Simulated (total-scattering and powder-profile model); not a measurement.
# PNO: the same powder, randomly packed and textured

PNO in the trigonal space group P3₂; a = 4.784 Å and c = 5.281 Å (computed by DFT). The lines were simulated for Cu Kα₁ and Kα₂ radiation, once for crystallites that point in all directions alike and once for a sample with a preferred orientation. Lines that stand closer than their width are drawn as one, and each pattern is scaled to its own strongest.

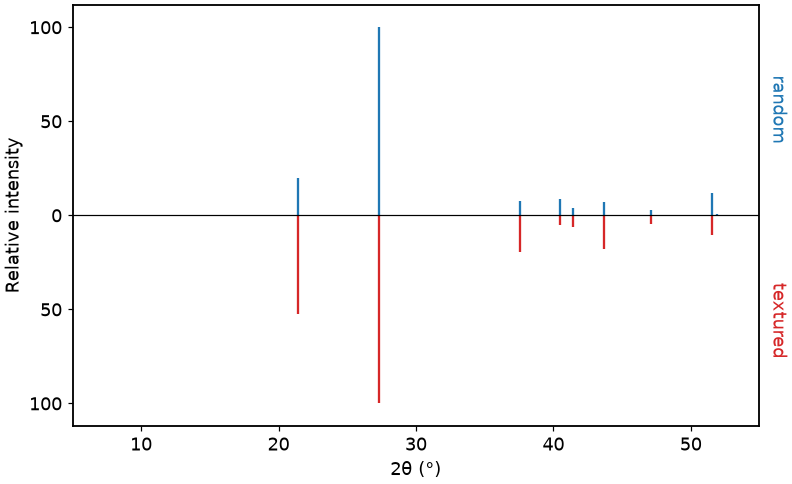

(100) at 21.4° changes most, from 20 % to 53 % of the strongest peak. The texture follows the March–Dollase function with parameter 1.5, over 1: crystallites lie mostly with (001) planes standing on the sample's surface, as needles do, and reflections of planes near to (001) lose. The run says nothing on whether this crystal structure is the stable one.
